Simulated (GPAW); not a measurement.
**BaHCl (P4/nmm): G0W0 on several meshes in GPAW**

How does the mesh move the gap of BaHCl (P4/nmm)?

Program: GPAW 26.7.0. Level of theory: LDA and many-body steps on it, plane waves. Results are calculated unless marked as measured.

**1. Set-up**

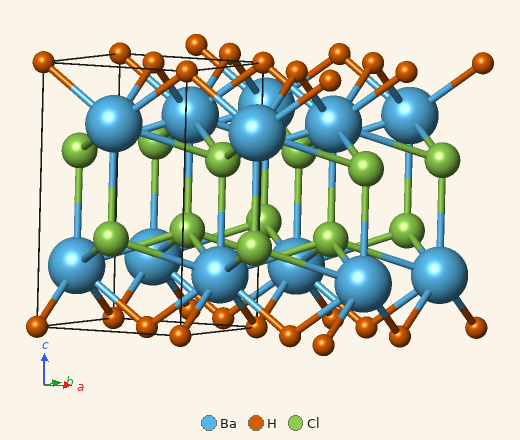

Start, viewed from a free direction; barium blue, hydrogen orange, chlorine green. 2×2×1 cells are drawn. Some periodic images of atoms are drawn too.

Coordinates:

```xyz
6
Lattice="4.4080 0.0000 0.0000 0.0000 4.4080 0.0000 0.0000 0.0000 7.2020" Properties=species:S:1:pos:R:3 pbc="T T T"
Ba    0.0000    2.2040    1.5484
Ba    2.2040    0.0000    5.6536
H     0.0000    0.0000    0.0000
H     2.2040    2.2040    0.0000
Cl    0.0000    2.2040    4.6813
Cl    2.2040    0.0000    2.5207
```

The cell and positions come from the Crystallography Open Database and are kept as given unless a step says otherwise. Spin-orbit coupling is left out unless a step names it.

**2. Empty states on the mesh, 2×2×2 mesh, 480 bands**

This step: GPAW 26.7.0; DFT, LDA, plane waves, PAW.

The sums over transitions need many empty states on a uniform mesh; this step solves for them.

File run.py:

```python
import json
import numpy as np
from gpaw.mpi import world
from gpaw import GPAW

calc = GPAW('gs.gpw').fixed_density(kpts={'size': (2, 2, 2), 'gamma': True},
    parallel={'domain': 1, 'band': 1},
    txt='nscf.txt')
calc.diagonalize_full_hamiltonian(nbands=480)
calc.write('full.gpw', mode='all')
res = {}
kpts = calc.get_ibz_k_points()
res['kpts'] = kpts
res['eigenvalues'] = [calc.get_eigenvalues(kpt=k) for k in range(len(kpts))]
res['n_electrons'] = calc.get_number_of_electrons()

if world.rank == 0:
    with open('result.json', 'w') as f:
        json.dump(res, f, default=lambda x: x.tolist())
```

Launch:

```bash
$ mpirun -n 4 gpaw python run.py
```

Numbers of over 12 decimals in the logs are rounded to 6 here.

The program printed:

```text
Diagonalizing LCAO Hamiltonian
Converting LCAO to pw mode
convergence criteria:
- Maximum integral of absolute [eigenst]ate change: 4e-08 eV^2 / valence electron
maximum number of iterations: 100

SCF iterations
|iter     |     time |      energy | eigst |  dens |
|iter:   1|  |             | +1.52 |       |
|iter:   2|  |             | +0.14 |       |
|iter:   3|  |             | -0.41 |       |
[...]
|iter:  31|  |             | -7.09 |       |
|iter:  32|  |             | -7.30 |       |
|iter:  33|  |             | -7.50c|       |
SCF steps: 33
  __  _  _
 | _ |_)|_||  |
 |__||  | ||/\| - 26.7.0

Input parameters:
  mode=PW(ecut=600.0),
  convergence={'density': 1e-06, 'bands': -3},
  gpts=array([25, 25, 42]),
  kpts=MonkhorstPack(size=(2, 2, 2), gamma=True),
  maxiter=100,
  nbands=27,
  occupations=Occupations(name='fermi-dirac', width=0.001, fixmagmom=False),
  parallel={'domain': 1, 'band': 1},
  xc=XC(name='LDA')
Matrix size: 4693x4693
# Writing to full.gpw (mode='all')
  [... matrices ...]

timing:  # [seconds]
  Total: 182.700  # ━━━━━━━━━━━━━━━━━━━━━━━━━━━━━━━━━━━━━━━━━━━━━━━━━━━━━━━━━
```

The job ended after 3.3 min (4 MPI ranks of Arm Neoverse V1, shared host; peak memory 6.8 GiB).

Numbers from this step:

* gap: 2.998 eV
* k of the valence top: 0, 0, 0.5
* k of the conduction bottom: 0, 0, 0.5
* least direct gap: 2.998 eV
* k points computed: 6
* lowest point of the top converged band, above the valence top: 118.1076 eV

On this mesh the gap is 2.998 eV.

**3. 2×2×2**

Now the one-shot GW correction: screening in the RPA, then the self-energy of the levels asked for.

This step: G0W0 on LDA, plane waves, PAW.

File run.py:

```python
import json
import numpy as np
from gpaw.mpi import world
from gpaw.response.g0w0 import G0W0

gw = G0W0('full.gpw',
    filename='gw',
    kpts=[0, 1],
    bands=(16, 20),
    ecut=78,
    nbands=218,
    integrate_gamma='WS',
    ppa=True)
gw.calculate()
res = {mode: {k: v for k, v in r.items() if k != 'sigma_eskwn'}
       for mode, r in gw.all_results.items()}

if world.rank == 0:
    with open('result.json', 'w') as f:
        json.dump(res, f, default=lambda x: x.tolist())
```

Launch:

```bash
$ mpirun -n 4 gpaw python run.py
```

The program printed:

```text
Using integrator: PointIntegrator
FrequencyGridDescriptor(from 0.000+0.000j to 0.000+27.211j eV, 2 points)
Nonperiodic BCs:  [False False False]
Using integrator: PointIntegrator
FrequencyGridDescriptor(from 0.000+0.000j to 0.000+27.211j eV, 2 points)
Nonperiodic BCs:  [False False False]
  ___  _ _ _
 |   || | | |
 | | || | | |
 |__ ||_____|
 |___|

BZ k-points: Symmetries present (total): 8

  [... matrices ...]
8 k-points: 2 x 2 x 2 Monkhorst-Pack grid + [1/4,1/4,1/4]
6 k-points in the irreducible part of the Brillouin zone
       k-points in crystal coordinates                weights
   0:     0.00000000    0.00000000    0.00000000          1/8
   1:     0.00000000    0.00000000    0.50000000          1/8
   2:     0.50000000    0.00000000    0.00000000          2/8
   3:     0.50000000    0.00000000    0.50000000          2/8
   4:     0.50000000    0.50000000    0.00000000          1/8
   5:     0.50000000    0.50000000    0.50000000          1/8

Distributing spins, k-points and bands (1 x 2 x 4) over 4 processes
Number of blocks: 1

Quasi particle states:
k-points (IBZ indices): [0, 1]
Band range: (16, 20)
  [... matrices ...]
Computational parameters:
Plane wave cut-off: 78 eV
Number of bands: 218
Coulomb cutoff: None
Broadening: 0.1 eV

fxc modes: GW
Kernel: RPA
Using Godby-Needs plasmon-pole approximation:
  Fitting energy: i*E0, E0 = 1.000 Hartree
Summing all q:

Calculating screened Coulomb potential
No Coulomb truncation
FrequencyGridDescriptor(from 0.000+0.000j to 0.000+27.211j eV, 2 points)
Removing empty qpoint cache files...

Calculating chi0 body with:
    Ground state adapter containing:
    Number of spins: 1
    Number of kpoints: 8
    Number of irreducible kpoints: 6
    Number of completely occupied states: 18
    Number of partially occupied states: 18
    Occupied states memory: 7.209778 M / cpu

    Linear response parametrization:
    q_c: [0.0, 0.0, 0.0]
    Number of frequency points: 2
    Planewave cutoff: 78.0
    Number of bands: 218
    Number of planewaves: 215
    Broadening (eta): 1e-06
    comm.size: 4
    kncomm.size: 4
    blockcomm.size: 1

    Memory estimate of potentially large arrays:
        chi0_wGG: 1.410675 M / cpu
Integrating chi0 body.

Symmetries of q_c:
    Direct symmetries (Uq -> q): 8
    Indirect symmetries (TUq -> q): 8
In total 16 allowed symmetries.

  [... matrices ...]
6 groups of equivalent kpoints. 25.0% reduction.

Integral kind: response function
Integrating chi0 head and wings.

Symmetries of q_c:
    Direct symmetries (Uq -> q): 8
    Indirect symmetries (TUq -> q): 8
In total 16 allowed symmetries.

  [... matrices ...]
6 groups of equivalent kpoints. 25.0% reduction.

Integral kind: response function wings

Calculating chi0 body with:
    Ground state adapter containing:
    Number of spins: 1
    Number of kpoints: 8
    Number of irreducible kpoints: 6
    Number of completely occupied states: 18
    Number of partially occupied states: 18
    Occupied states memory: 7.209778 M / cpu

    Linear response parametrization:
[... the further q-points ...]

Results:
f:      Occupation numbers
eps:     KS-eigenvalues [eV]
vxc:     KS vxc [eV]
exx:     Exact exchange [eV]
sigma:   Self-energies [eV]
dsigma:  Self-energy derivatives
Z:       Renormalization factors
qp:      QP-energies [eV]

k-point 0 (0): (0.000, 0.000, 0.000)                GW
band       f     eps     vxc     exx   sigma  dsigma       Z      qp
                                                                   GW
  16   1.000   2.919 -11.676 -15.085   2.029  -0.272   0.786   1.834
  17   1.000   3.547 -10.465 -13.372   1.590  -0.263   0.792   2.505
  18   0.000   7.447 -10.205  -5.419  -3.516  -0.188   0.842   8.516
  19   0.000   8.028 -11.459  -6.430  -3.642  -0.195   0.837   9.189

k-point 1 (1): (0.000, 0.000, 0.500)                GW
band       f     eps     vxc     exx   sigma  dsigma       Z      qp
                                                                   GW
  16   1.000   3.591 -10.524 -13.506   1.637  -0.264   0.791   2.526
  17   1.000   3.841 -14.108 -17.487   2.102  -0.256   0.796   2.824
  18   0.000   6.840  -9.547  -5.026  -3.381  -0.184   0.845   7.803
  19   0.000   7.756 -10.662  -5.845  -3.600  -0.187   0.842   8.781
```

Elapsed: 34 s, on 4 MPI ranks; peak memory 1.6 GiB; 2.2 min of CPU time.

This step gave:

```
G0W0 gap on the points computed              : 4.979 eV
least direct G0W0 gap on the computed points : 4.979 eV
Z at the valence top                         : 0.7964
Z at the conduction bottom                   : 0.8447
starting gap on the mesh                     : 2.998 eV
k of the valence top                         : 0, 0, 0.5
k of the conduction bottom                   : 0, 0, 0.5
```

The gap on the mesh goes from 3.00 eV to 4.98 eV, a correction of +1.98 eV.

**4. Empty states on the mesh, 2×2×1 mesh, 228 bands**

This step: DFT, LDA, plane waves, PAW.

File run.py:

```python
import json
import numpy as np
from gpaw.mpi import world
from gpaw import GPAW

calc = GPAW('gs.gpw').fixed_density(kpts={'size': (2, 2, 1), 'gamma': True},
    nbands=266,
    convergence={'bands': 228},
    txt='nscf.txt')
calc.write('full.gpw', mode='all')
res = {}
kpts = calc.get_ibz_k_points()
res['kpts'] = kpts
res['eigenvalues'] = [calc.get_eigenvalues(kpt=k) for k in range(len(kpts))]
res['n_electrons'] = calc.get_number_of_electrons()

if world.rank == 0:
    with open('result.json', 'w') as f:
        json.dump(res, f, default=lambda x: x.tolist())
```

Launch:

```bash
$ mpirun -n 4 gpaw python run.py
```

The program printed:

```text
Diagonalizing LCAO Hamiltonian
Converting LCAO to pw mode
convergence criteria:
- Maximum integral of absolute [eigenst]ate change: 4e-08 eV^2 / valence electron
maximum number of iterations: 100

SCF iterations
|iter     |     time |      energy | eigst |  dens |
|iter:   1|  |             | +4.43 |       |
|iter:   2|  |             | +3.25 |       |
|iter:   3|  |             | +2.13 |       |
[...]
|iter:  15|  |             | -6.81 |       |
|iter:  16|  |             | -7.00 |       |
|iter:  17|  |             | -7.47c|       |
SCF steps: 17
  __  _  _
 | _ |_)|_||  |
 |__||  | ||/\| - 26.7.0

Input parameters:
  mode=PW(ecut=600.0),
  convergence={'bands': 228},
  gpts=array([25, 25, 42]),
  kpts=MonkhorstPack(size=(2, 2, 1), gamma=True),
  maxiter=100,
  nbands=266,
  occupations=Occupations(name='fermi-dirac', width=0.001, fixmagmom=False),
  parallel={},
  xc=XC(name='LDA')
# Writing to full.gpw (mode='all')
  [... matrices ...]

timing:  # [seconds]
  Total: 0.079  # ━━━━━━━━━━━━━━━━━━━━━━━━━━━━━━━━━━━━━━━━━━━━━━━━━━━━━━━━━━━
```

Elapsed: 47 s, on 4 MPI ranks; peak memory 0.8 GiB; 3.1 min of CPU time.

This step gave:

```
gap                                                           : 3.898 eV
k of the valence top                                          : 0.5, 0, 0
k of the conduction bottom                                    : 0, 0, 0
least direct gap                                              : 3.899 eV
k points computed                                             : 3
lowest point of the top converged band, above the valence top : 69.3141 eV
```

On this mesh the gap is 3.898 eV.

**5. 2×2×1**

This step: G0W0 on LDA, plane waves, PAW.

File run.py:

```python
import json
import numpy as np
from gpaw.mpi import world
from gpaw.response.g0w0 import G0W0

gw = G0W0('full.gpw',
    filename='gw',
    kpts=[0, 1],
    bands=(16, 20),
    ecut=78,
    nbands=218,
    integrate_gamma='WS',
    ppa=True)
gw.calculate()
res = {mode: {k: v for k, v in r.items() if k != 'sigma_eskwn'}
       for mode, r in gw.all_results.items()}

if world.rank == 0:
    with open('result.json', 'w') as f:
        json.dump(res, f, default=lambda x: x.tolist())
```

Launch:

```bash
$ mpirun -n 4 gpaw python run.py
```

The program printed:

```text
Using integrator: PointIntegrator
FrequencyGridDescriptor(from 0.000+0.000j to 0.000+27.211j eV, 2 points)
Nonperiodic BCs:  [False False False]
Using integrator: PointIntegrator
FrequencyGridDescriptor(from 0.000+0.000j to 0.000+27.211j eV, 2 points)
Nonperiodic BCs:  [False False False]
  ___  _ _ _
 |   || | | |
 | | || | | |
 |__ ||_____|
 |___|

BZ k-points: Symmetries present (total): 8

  [... matrices ...]
4 k-points: 2 x 2 x 1 Monkhorst-Pack grid + [1/4,1/4,0.000000]
3 k-points in the irreducible part of the Brillouin zone
       k-points in crystal coordinates                weights
   0:     0.00000000    0.00000000    0.00000000          1/4
   1:     0.50000000    0.00000000    0.00000000          2/4
   2:     0.50000000    0.50000000    0.00000000          1/4

Distributing spins, k-points and bands (1 x 2 x 4) over 4 processes
Number of blocks: 1

Quasi particle states:
k-points (IBZ indices): [0, 1]
Band range: (16, 20)
  [... matrices ...]
Computational parameters:
Plane wave cut-off: 78 eV
Number of bands: 218
Coulomb cutoff: None
Broadening: 0.1 eV

fxc modes: GW
Kernel: RPA
Using Godby-Needs plasmon-pole approximation:
  Fitting energy: i*E0, E0 = 1.000 Hartree
Summing all q:

Calculating screened Coulomb potential
No Coulomb truncation
FrequencyGridDescriptor(from 0.000+0.000j to 0.000+27.211j eV, 2 points)
Removing empty qpoint cache files...

Calculating chi0 body with:
    Ground state adapter containing:
    Number of spins: 1
    Number of kpoints: 4
    Number of irreducible kpoints: 3
    Number of completely occupied states: 18
    Number of partially occupied states: 18
    Occupied states memory: 7.209778 M / cpu

    Linear response parametrization:
    q_c: [0.0, 0.0, 0.0]
    Number of frequency points: 2
    Planewave cutoff: 78.0
    Number of bands: 218
    Number of planewaves: 215
    Broadening (eta): 1e-06
    comm.size: 4
    kncomm.size: 4
    blockcomm.size: 1

    Memory estimate of potentially large arrays:
        chi0_wGG: 1.410675 M / cpu
Integrating chi0 body.

Symmetries of q_c:
    Direct symmetries (Uq -> q): 8
    Indirect symmetries (TUq -> q): 8
In total 16 allowed symmetries.

  [... matrices ...]
3 groups of equivalent kpoints. 25.0% reduction.

Integral kind: response function
Integrating chi0 head and wings.

Symmetries of q_c:
    Direct symmetries (Uq -> q): 8
    Indirect symmetries (TUq -> q): 8
In total 16 allowed symmetries.

  [... matrices ...]
3 groups of equivalent kpoints. 25.0% reduction.

Integral kind: response function wings

Calculating chi0 body with:
    Ground state adapter containing:
    Number of spins: 1
    Number of kpoints: 4
    Number of irreducible kpoints: 3
    Number of completely occupied states: 18
    Number of partially occupied states: 18
    Occupied states memory: 7.209778 M / cpu

    Linear response parametrization:
[... the further q-points ...]

Results:
f:      Occupation numbers
eps:     KS-eigenvalues [eV]
vxc:     KS vxc [eV]
exx:     Exact exchange [eV]
sigma:   Self-energies [eV]
dsigma:  Self-energy derivatives
Z:       Renormalization factors
qp:      QP-energies [eV]

k-point 0 (0): (0.000, 0.000, 0.000)                GW
band       f     eps     vxc     exx   sigma  dsigma       Z      qp
                                                                   GW
  16   1.000   2.919 -11.676 -15.002   2.019  -0.265   0.790   1.886
  17   1.000   3.547 -10.465 -13.245   1.577  -0.260   0.794   2.592
  18   0.000   7.447 -10.205  -5.414  -3.566  -0.190   0.840   8.476
[...]
k-point 1 (1): (0.500, 0.000, 0.000)                GW
band       f     eps     vxc     exx   sigma  dsigma       Z      qp
                                                                   GW
[...]
18   0.000   8.457 -11.014  -5.852  -3.760  -0.197   0.835   9.627
  19   0.000   8.457 -11.014  -5.852  -3.760  -0.197   0.835   9.627
```

Elapsed: 15 s, on 4 MPI ranks; peak memory 1.5 GiB; 61 s of CPU time.

Numbers from this step:

```
G0W0 gap on the points computed              : 5.884 eV
least direct G0W0 gap on the computed points : 5.884 eV
Z at the valence top                         : 0.7940
Z at the conduction bottom                   : 0.8401
starting gap on the mesh                     : 3.898 eV
k of the valence top                         : 0, 0, 0
k of the conduction bottom                   : 0, 0, 0
```

Against G0W0 in GPAW (2×2×2 mesh, 218 bands, screening to 78 eV, Godby-Needs plasmon pole), the gap moves by +0.904 eV.

**6. The runs together**

Times are wall times on 4 MPI ranks of Arm Neoverse V1, shared host, good to a factor of about two.

```csv
run,mesh,bands,screening cutoff (eV),DFT gap (eV),gap on the mesh (eV),direct (eV),time
2×2×2,2×2×2,218,78,2.998,4.979,4.979,34 s
2×2×1,2×2×1,218,78,3.898,5.884,5.884,15 s
```

**7. Results**

```json
{"2×2×2": "4.979 eV", "2×2×1": "5.884 eV", "known limits": "not at the basis limit; no spin-orbit coupling; coarse k mesh"}
```

2×2×1: +0.904 eV against 2×2×2, +0.899 eV of it in the start. Bands and cutoff are finite, so the gap is not at the basis limit. The miss can reach some tenths of an eV and take either sign; the mesh is an error of its own. These stock PAW sets were not made for GW. In the G0W0 runs levels were corrected at 2 k points alone, so a gap called «on the mesh» is the least over those, and an edge elsewhere would be missed. The 2×2×2 mesh is coarse for this cell, which bears on the long-range parts of exchange and screening. Mesh or cutoff lie under what a gap needs, so these runs test behaviour and cost; their gaps are not to be quoted. The many-body steps are scalar-relativistic: spin-orbit coupling is not in them.

[Paths, hosts, dates, memory and timing lines, banners, echoed tables and standing remarks are left out of the program output.]

[Logs are printed without paths, hosts, clocks, repeated set-up lines and the standing remarks that a program may print on its own settings, such as how far it seeks lower states.]

[Runs of the session that timed out or met a known fault of the program may be left out.]

[Hosts, paths, dates, database ids (printed as entryN), source tags and the programs' standing remarks are cut or masked in the printed files.]
